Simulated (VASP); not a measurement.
# Density of states of Al₃Nb

Al₃Nb in the tetragonal space group I4/mmm, a = 3.834 Å and c = 8.585 Å. Calculated in VASP with the PBEsol functional (8 × 8 × 8 k-points). The cell is a computed one from the Materials Project. Zero is the Fermi level.

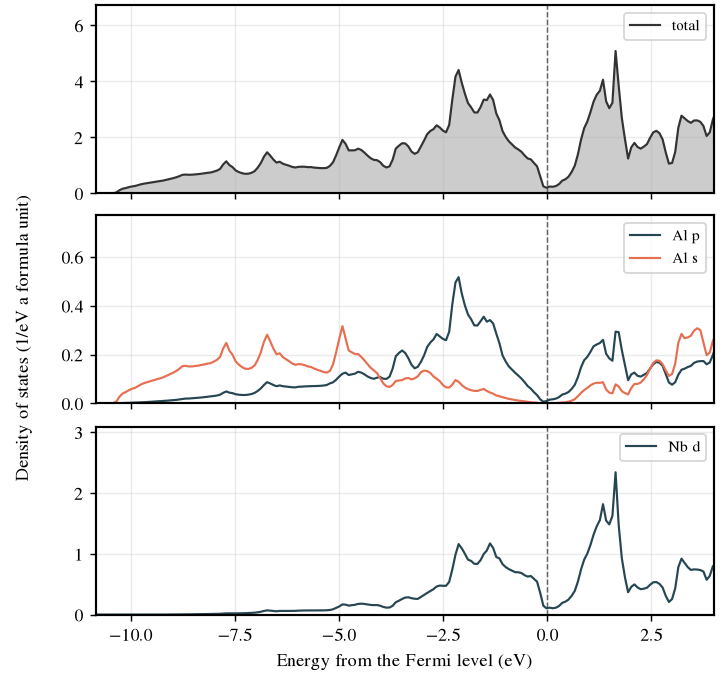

At the Fermi level there are 0.21 states per eV and formula unit. The Fermi level lies in a dip, since the 2 eV below it average 2.1. Free of electron–phonon enhancement, the electronic heat capacity that goes with it has γ = 0.50 mJ/(mol K²). The filled states reach without a break from zero down to about −10.3 eV and hold 14 electrons a formula unit. The run's other 8 electrons a formula unit lie deeper. The curves by orbital count only what lies inside spheres round the atoms. The structure is taken as given: this run doesn't tell whether it is the form that the compound takes at room conditions.

Cost of the run (VASP, SCF and DOS, PBEsol, NbAl3, 4 atoms, k-mesh 8×8×8, cutoff 400 eV): 13 s of wall time on 4 MPI ranks of AMD EPYC 9R45 (Zen 5), shared host.
